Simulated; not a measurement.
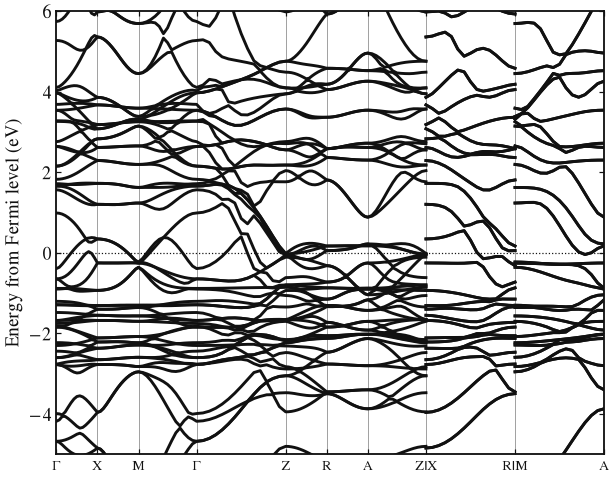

Band structure. Energies are counted from the Fermi level.

What lattice type does the k path imply?

Answer. A primitive tetragonal lattice: the path Γ–X–M–Γ–Z–R–A–Z|X–R|M–A runs through the special points of its Brillouin zone.

Calculation on Sc2InNi2, space group P4/mbm, 10 atoms in the cell.

DFT r2SCAN, scalar-relativistic, plane waves, PAW, no spin polarisation, 6×6×12 k mesh, 500 eV cutoff.

Does this material conduct, going by its bands?

Answer. A metal: bands cross the Fermi level along this path.

Which levels at M lie nearest to the Fermi level?

Answer. At M the nearest levels lie 0.23 eV below and 1.24 eV above the Fermi level.

The run has no spin polarisation, so a magnetic state may lie lower.

Time and hardware: the r2SCAN single point behind this (10 atoms in its input) took 2.3 min of wall time on 4 threads of AMD EPYC 7R43 (Zen 3), with a peak memory of 2.3 GiB. The host was shared, so the time is rough. The program was a development build.
